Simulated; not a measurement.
# Band structure of GaCuSe₂, by element

GaCuSe₂ (space group I4̄2d, No. 122), with a = 5.619 Å and c = 11.026 Å. An LDA calculation with spin–orbit coupling by the program (a plane-wave cutoff of 420 eV and 8 × 8 × 8 k-points). The size of the dots shows how much of each state lies on each element, as shares of the weight projected on atoms.

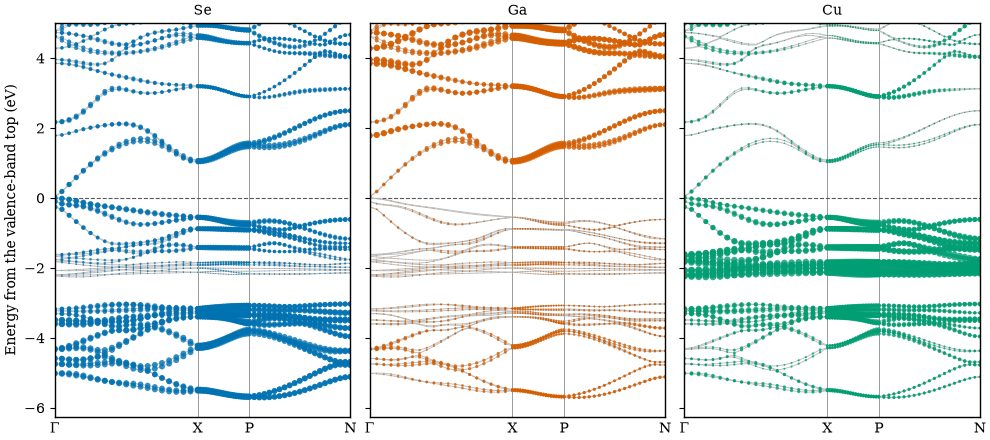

At the valence-band top, at Γ, 62 % of the weight lies on Se and 38 % on Cu. At the conduction-band bottom, at Γ, 40 % of the weight lies on Se, 30 % on Cu and 29 % on Ga. Both band edges lie at Γ on this path. The gap is 0.04 eV and direct on this path, to within 0.01 eV.

Measured cost: 5.4 min on 4 threads of AMD EPYC 7R43 (Zen 3), shared host (SCF and bands, LDA, spin-orbit, GaCuSe2, 8 atoms, k-mesh 8×8×8, cutoff 420 eV).
